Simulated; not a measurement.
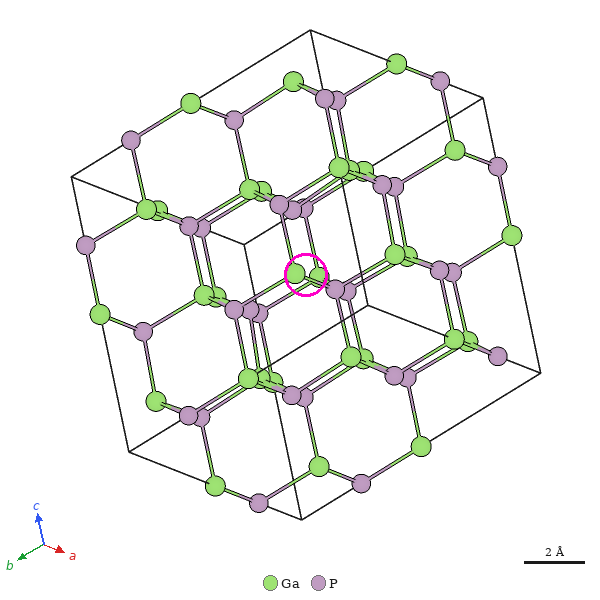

Structure drawing (ball-and-stick), viewed from a general direction. Lines trace the edges of the supercell. The host is GaP, in a cell of 32 sites, and the cell carries a charge of -1. A ring marks the defect's site.

### Identify the point defect.

A gallium vacancy. Around the empty site lie four P at about 2.2 Å.

The atoms were relaxed in the host's cell with DFT PBE, scalar-relativistic, plane waves, PAW.

Run time: the PBE relaxation behind this (31 atoms in its input) took 16 s of wall time on 4 threads of virtual AMD Turin (Zen 5), with a peak memory of 0.78 GiB. The machine was shared, and the program was a development build.
